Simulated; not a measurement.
**Run report: C$_{4}$BrCoO$_{4}$, geometry relaxation (part 1 of 2)**

System: C$_{4}$BrCoO$_{4}$ (CoBr(CO)4), multiplicity 3.
Method: UKS PBE0-D4/def2-SVP.

The geometry: PBE0-D4/def2-SVP start.

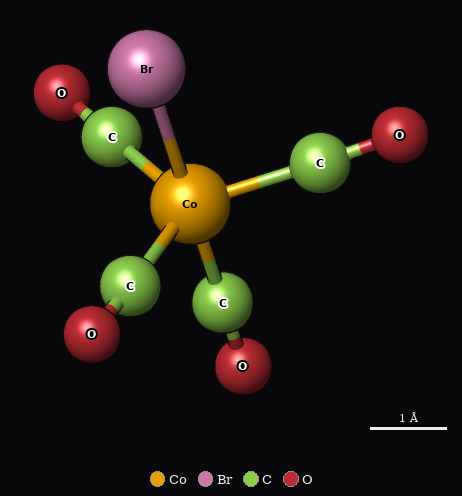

*The structure as given in the input (ball-and-stick view, seen at a tilt). Sticks mark near contacts.*

Bond lengths as drawn: Br–Co 2.40 Å, C–Co 1.76 to 1.82 Å and C–O 1.14 Å.

Input file
```yaml
crystal:
  periodic: [false, false, false]
  atoms:
    - {symbol: Co, position_ang: [-0.000779, 0.000700, 0.092485]}
    - {symbol: Br, position_ang: [-0.003812, -0.002444, 2.493701]}
    - {symbol: C, position_ang: [-0.000112, 0.004911, -1.668016]}
    - {symbol: O, position_ang: [0.000255, 0.007754, -2.804685]}
    - {symbol: C, position_ang: [1.810717, -0.001207, 0.243889]}
    - {symbol: O, position_ang: [2.937124, -0.003717, 0.389119]}
    - {symbol: C, position_ang: [-0.907099, 1.568894, 0.244563]}
    - {symbol: O, position_ang: [-1.470591, 2.544308, 0.389367]}
    - {symbol: C, position_ang: [-0.902972, -1.570614, 0.238808]}
    - {symbol: O, position_ang: [-1.462732, -2.548576, 0.380759]}
basis:
  gaussian: {orbitals: def2-SVP}
magnetization: {spin_polarized: true, initial_magnetization: 2}
hamiltonian: {xc: pbe0, dispersion: d4}
scf: {lower_state_search: "off"}
output: {orbitals: {seedname: orbitals}}
relax: {f_tol: 0.02, max_steps: 100}
```

Hardware: 4 threads of Arm Neoverse V2, 23 GiB of memory available, shared host.

Command:
```bash
dft run in.yaml --threads 4 --pin off --events-out ev --progress --plain --max-ram 4787MiB
```

What the program printed
```
Functional definition: PBE0
  name "PBE0"
  cite "Adamo & Barone, J. Chem. Phys. 110, 6158 (1999) doi:10.1063/1.478522"
  cite "Perdew, Burke & Ernzerhof, Phys. Rev. Lett. 77, 3865 (1996) doi:10.1103/PhysRevLett.77.3865"
  parent pbe
  parameter a = 0.25
  parameter kappa = 0.804
  parameter beta = 0.06672455060314922
  exchange = (1 - a)*pbe_x(kappa = kappa, mu = beta*pi^2/3) + a*exact_x
  correlation = pbe_c(beta = beta)
these checks for a lower state are left out or cut short: stability, starts, cluster_reference, orbital_swaps, neighbouring_geometries, increment
1904 factors; integrals over basis functions are off by at most 3.9e-4 eV
mean field evaluation 1: about -119941.0584 eV, gradient 7.4e1 eV
mean field evaluation 2: about -119540.2551 eV, gradient 2.5e2 eV
mean field evaluation 4: about -119930.8465 eV, gradient 9.7e1 eV
mean field evaluation 8: about -119958.9349 eV, gradient 3.8e-1 eV
mean field evaluation 16: about -119958.9364 eV, gradient 1.6e-5 eV
mean field -119958.93637479 eV, -4408.4096006859 hartree, gradient 2.8e-6 eV, S^2 2.057381; 0 other end points of the search recorded, 0 dependent functions left out
the calculation of the forces begins
reference -119958.93640255 eV, -4408.4096017063 hartree; 60, 58 occupied and 115, 117 virtual orbitals, 1904 factors
relax step   1: F+E_penalty+E_count = -119959.27801374 eV  Δ(F+E_penalty+E_count) = +0.000e0 eV  max|allowed force component| = 2.843e0 eV/Å  Δτ_max = 0.0000 Å  (76 SCF iters, accepted)
these checks for a lower state are left out or cut short: stability, starts, cluster_reference, orbital_swaps, neighbouring_geometries, increment
1904 factors; integrals over basis functions are off by at most 3.7e-4 eV
mean field -119959.63826816 eV, -4408.4353947917 hartree, gradient 2.9e-6 eV, S^2 2.053696; 0 other end points of the search recorded, 0 dependent functions left out
[... from here on the field's lines of each further geometry are left out, up to the last ...]
relax step   2: F+E_penalty+E_count = -119959.96807794 eV  Δ(F+E_penalty+E_count) = -6.901e-1 eV  max|allowed force component| = 1.870e0 eV/Å  Δτ_max = 0.1919 Å  (49 SCF iters, accepted)
relax step   3: F+E_penalty+E_count = -119960.32706057 eV  Δ(F+E_penalty+E_count) = -3.590e-1 eV  max|allowed force component| = 3.345e-1 eV/Å  Δτ_max = 0.1955 Å  (47 SCF iters, accepted)
relax step   4: F+E_penalty+E_count = -119960.40454667 eV  Δ(F+E_penalty+E_count) = -7.749e-2 eV  max|allowed force component| = 3.865e-1 eV/Å  Δτ_max = 0.1958 Å  (37 SCF iters, accepted)
relax step   5: F+E_penalty+E_count = -119960.45448137 eV  Δ(F+E_penalty+E_count) = -4.993e-2 eV  max|allowed force component| = 4.039e-1 eV/Å  Δτ_max = 0.1939 Å  (38 SCF iters, accepted)
relax step   6: F+E_penalty+E_count = -119960.49431101 eV  Δ(F+E_penalty+E_count) = -3.983e-2 eV  max|allowed force component| = 3.560e-1 eV/Å  Δτ_max = 0.1937 Å  (37 SCF iters, accepted)
relax step   7: F+E_penalty+E_count = -119960.51426457 eV  Δ(F+E_penalty+E_count) = -1.995e-2 eV  max|allowed force component| = 1.216e-1 eV/Å  Δτ_max = 0.1930 Å  (37 SCF iters, accepted)
relax step   8: F+E_penalty+E_count = -119960.52291238 eV  Δ(F+E_penalty+E_count) = -8.648e-3 eV  max|allowed force component| = 1.187e-1 eV/Å  Δτ_max = 0.1955 Å  (35 SCF iters, accepted)
relax step   9: F+E_penalty+E_count = -119960.52641793 eV  Δ(F+E_penalty+E_count) = -3.506e-3 eV  max|allowed force component| = 1.074e-1 eV/Å  Δτ_max = 0.1295 Å  (32 SCF iters, accepted)
relax step  10: F+E_penalty+E_count = -119960.52469187 eV  Δ(F+E_penalty+E_count) = +1.726e-3 eV  max|allowed force component| = 4.098e-1 eV/Å  Δτ_max = 0.0778 Å  (37 SCF iters, rejected (line search))
relax step  11: F+E_penalty+E_count = -119960.53056963 eV  Δ(F+E_penalty+E_count) = -4.152e-3 eV  max|allowed force component| = 5.012e-2 eV/Å  Δτ_max = 0.0379 Å  (37 SCF iters, accepted)
relax step  12: F+E_penalty+E_count = -119960.53285231 eV  Δ(F+E_penalty+E_count) = -2.283e-3 eV  max|allowed force component| = 2.013e-2 eV/Å  Δτ_max = 0.1000 Å  (32 SCF iters, accepted)
relax step  13: F+E_penalty+E_count = -119960.53439292 eV  Δ(F+E_penalty+E_count) = -1.541e-3 eV  max|allowed force component| = 1.207e-1 eV/Å  Δτ_max = 0.1463 Å  (30 SCF iters, accepted)
relax step  14: F+E_penalty+E_count = -119960.53521022 eV  Δ(F+E_penalty+E_count) = -8.173e-4 eV  max|allowed force component| = 1.899e-1 eV/Å  Δτ_max = 0.1004 Å  (30 SCF iters, accepted)
relax step  15: F+E_penalty+E_count = -119960.53564244 eV  Δ(F+E_penalty+E_count) = -4.322e-4 eV  max|allowed force component| = 9.333e-2 eV/Å  Δτ_max = 0.0666 Å  (32 SCF iters, accepted)
relax step  16: F+E_penalty+E_count = -119960.53607421 eV  Δ(F+E_penalty+E_count) = -4.318e-4 eV  max|allowed force component| = 3.593e-2 eV/Å  Δτ_max = 0.0189 Å  (33 SCF iters, accepted)
relax step  17: F+E_penalty+E_count = -119960.53627987 eV  Δ(F+E_penalty+E_count) = -2.057e-4 eV  max|allowed force component| = 2.722e-3 eV/Å  Δτ_max = 0.0187 Å  (32 SCF iters, accepted)
the calculation of the forces begins
reference -119960.22091958 eV, -4408.4568068365 hartree; 60, 58 occupied and 115, 117 virtual orbitals, 1904 factors
relax step  18: F+E_penalty+E_count = -119960.53635842 eV  Δ(F+E_penalty+E_count) = -7.855e-5 eV  max|allowed force component| = 9.341e-3 eV/Å  Δτ_max = 0.0391 Å  (31 SCF iters, accepted)
these checks for a lower state are left out or cut short: stability, starts, cluster_reference, orbital_swaps, neighbouring_geometries, increment
1904 factors; integrals over basis functions are off by at most 4.0e-4 eV
mean field evaluation 160: about -119960.2204 eV, gradient 3.0e-1 eV
mean field -119960.22094057 eV, -4408.4568076077 hartree, gradient 4.1e-6 eV, S^2 2.055233; 0 other end points of the search recorded, 0 dependent functions left out
the calculation of the forces begins
reference -119960.22096885 eV, -4408.4568086469 hartree; 60, 58 occupied and 115, 117 virtual orbitals, 1904 factors
relax step  19: F+E_penalty+E_count = -119960.53639168 eV  Δ(F+E_penalty+E_count) = -3.326e-5 eV  max|allowed force component| = 8.456e-3 eV/Å  Δτ_max = 0.0363 Å  (32 SCF iters, accepted)
```

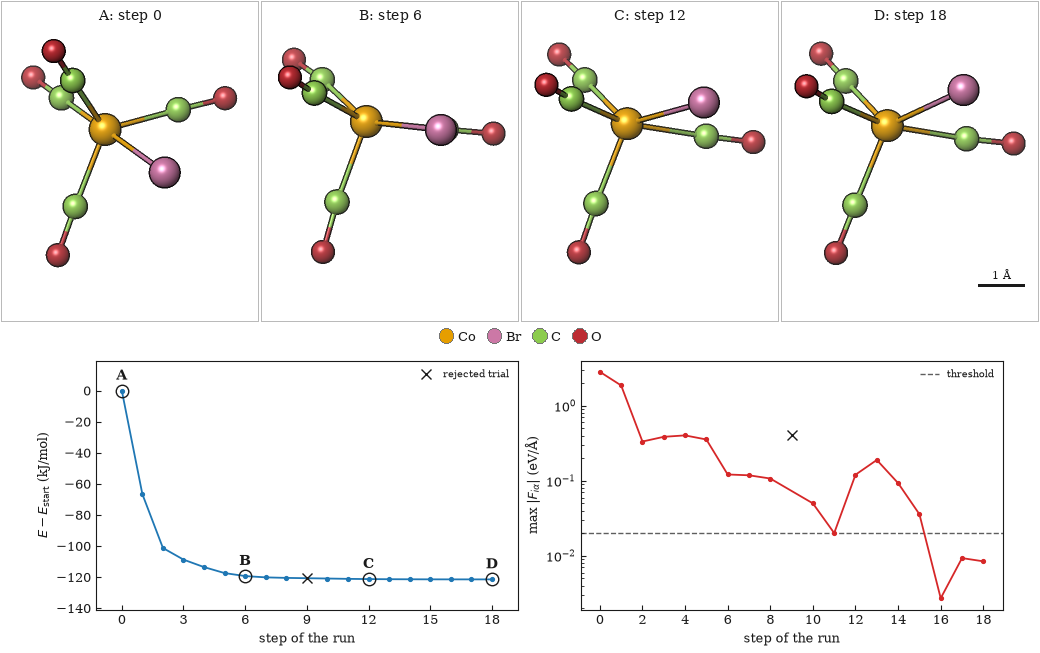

*Frames of the relaxation (ball-and-stick view, seen at a tilt) above the curves, on which the letters mark them (the first geometry is step 0 here and step 1 in the log).*

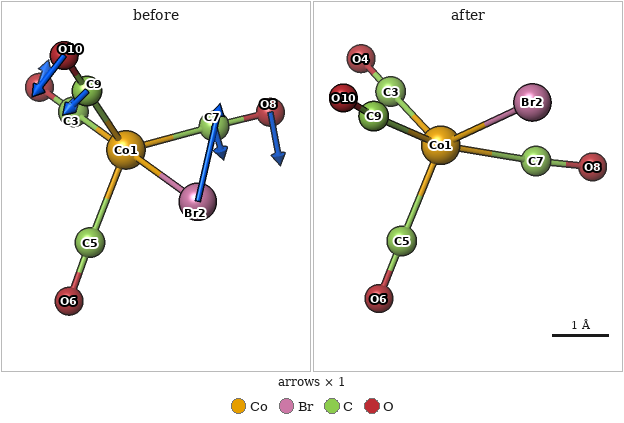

*Before (left) and after (right) the relaxation, at one scale (ball-and-stick view, seen at a tilt). The blue arrows give the displacements, at true length.*

Over 18 geometry steps the energy falls by 121.4 kJ/mol. Largest force component: 2.8 eV/Å at the start, 0.0085 eV/Å at the end. The line search rejected the trial step at point 9 (counted from 0) and went back. The atom that moves furthest after the best rigid fit is Br2 (1.85 Å). Largest moves by element: Br 1.85 Å, O 1.05 Å, C 0.71 Å, Co 0.10 Å. Among the contacts that change: Co1–C7 1.818 → 2.041 Å, Co1–C3 1.761 → 1.896 Å, Co1–C5 1.818 → 1.896 Å, Co1–Br2 2.401 → 2.474 Å. Among the angles that change: Br2–Co1–C3 179.9° → 129.5°, Br2–Co1–C5 85.3° → 129.2°, C7–Co1–C9 119.4° → 158.5°. (Atoms are counted from 1 in the order of the input.)

```
Total energy: -119960.53641996 eV, -4408.4684012615 hartree
Atom 0 at    -0.101600    -0.000513     0.111814 Å, force    -0.000171     0.000922    -0.000934 eV/Å
Atom 1 at    -1.755268    -0.007252     1.951732 Å, force    -0.001152    -0.000480     0.001429 eV/Å
Atom 2 at    -0.384455     0.004454    -1.762742 Å, force     0.004692    -0.000901    -0.001944 eV/Å
Atom 3 at    -0.568162     0.007011    -2.881721 Å, force    -0.002260     0.000380     0.002544 eV/Å
Atom 4 at     1.791915     0.001654     0.202643 Å, force     0.005772    -0.000505    -0.001220 eV/Å
Atom 5 at     2.923616     0.002801     0.274914 Å, force    -0.008456     0.000171     0.000226 eV/Å
Atom 6 at    -0.360067     2.003090     0.399941 Å, force     0.000502    -0.001050     0.000202 eV/Å
Atom 7 at    -0.599479     3.075696     0.665716 Å, force     0.000292    -0.000613    -0.000295 eV/Å
Atom 8 at    -0.355119    -2.006110     0.388815 Å, force     0.000489     0.000141     0.000525 eV/Å
Atom 9 at    -0.591381    -3.080822     0.648879 Å, force     0.000292     0.001935    -0.000534 eV/Å
Dipole moment:     0.584193     0.002423    -0.650404 e Å
Checks for a lower state left out: stability, starts, cluster_reference, orbital_swaps, neighbouring_geometries, increment
```

Trajectory as extended XYZ (Å, eV, eV/Å), 19 frames, from step=1 to step=19
```
10
Properties=species:S:1:pos:R:3:forces:R:3 step=1 energy=-119959.27801
Co   -0.0008    0.0007    0.0925   -0.0762  -0.0011   0.5321
Br   -0.0038   -0.0024    2.4937   -0.1611   0.0347   1.6833
C    -0.0001    0.0049   -1.6680   -0.0605   0.0169  -2.8429
O     0.0003    0.0078   -2.8047    0.0141  -0.0011  -0.2819
C     1.8107   -0.0012    0.2439    1.0225  -0.2852   0.1924
O     2.9371   -0.0037    0.3891   -0.0287   0.0632  -0.0283
C    -0.9071    1.5689    0.2446   -0.5088   2.5570   0.5190
O    -1.4706    2.5443    0.3894   -0.0268  -0.3290  -0.1121
C    -0.9030   -1.5706    0.2388   -0.0562  -2.3550   0.4278
O    -1.4627   -2.5486    0.3808   -0.1182   0.2995  -0.0896
10
Properties=species:S:1:pos:R:3:forces:R:3 step=2 energy=-119959.96808
Co   -0.0452    0.0121    0.0455   -0.2988  -0.2137   0.4164
Br   -0.1448    0.0309    2.6196   -0.1247   0.0115   0.1468
C    -0.0398    0.0147   -1.7733   -0.1318   0.0279  -1.8705
O    -0.0324    0.0157   -2.9119    0.0478  -0.0078   0.2442
C     1.7865   -0.0301    0.2390    0.7587  -0.0794   0.3183
O     2.9097   -0.0474    0.4071   -0.2739   0.0139  -0.0553
C    -0.8724    1.6794    0.2651   -0.1425   1.6905   0.5087
O    -1.3956    2.6711    0.4359    0.0485  -0.3469  -0.0863
C    -0.8295   -1.6721    0.2529    0.0388  -1.5411   0.4814
O    -1.3365   -2.6743    0.4201    0.0779   0.4451  -0.1036
10
Properties=species:S:1:pos:R:3:forces:R:3 step=3 energy=-119960.32706
Co   -0.1079    0.0105   -0.0393   -0.2384  -0.1367   0.3345
Br   -0.2747    0.0417    2.6030   -0.1068  -0.0065  -0.1042
C    -0.0863    0.0176   -1.9232   -0.1839   0.0160  -0.2403
O    -0.0528    0.0187   -3.0570    0.0707  -0.0063  -0.0566
C     1.7467   -0.0454    0.2612    0.2545   0.0933  -0.0205
O     2.8598   -0.0641    0.4755   -0.1380  -0.0264   0.0406
C    -0.8149    1.8050    0.3205    0.1739   0.3091  -0.0496
O    -1.3029    2.8016    0.5386    0.0174  -0.0480   0.0766
C    -0.7486   -1.7891    0.3038    0.0818  -0.2938  -0.0384
O    -1.2185   -2.7965    0.5169    0.0687   0.0993   0.0579
10
Properties=species:S:1:pos:R:3:forces:R:3 step=4 energy=-119960.40455
Co   -0.1654   -0.0051   -0.0542    0.0338   0.0433   0.3865
Br   -0.4641    0.0263    2.5913   -0.0590  -0.0185  -0.3115
C    -0.1565    0.0114   -1.9607   -0.1754  -0.0117  -0.0482
O    -0.1072    0.0164   -3.0945    0.0522   0.0013   0.0898
C     1.7030   -0.0245    0.2628    0.1218   0.0613  -0.0931
O     2.8115   -0.0278    0.4971   -0.1231  -0.0165   0.0540
C    -0.7173    1.8746    0.3253   -0.1000   0.2477  -0.0146
O    -1.1363    2.8982    0.5736    0.2081  -0.3386  -0.0329
C    -0.6792   -1.8702    0.3086   -0.1662  -0.2734  -0.0091
O    -1.0885   -2.8993    0.5507    0.2078   0.3050  -0.0208
```

The PBE0-D4/def2-SVP relaxation behind this (10 atoms in its input) took 2.5 min (wall time) on 4 threads of Arm Neoverse V2. The machine was shared, so the time is rough. The program was a development build.
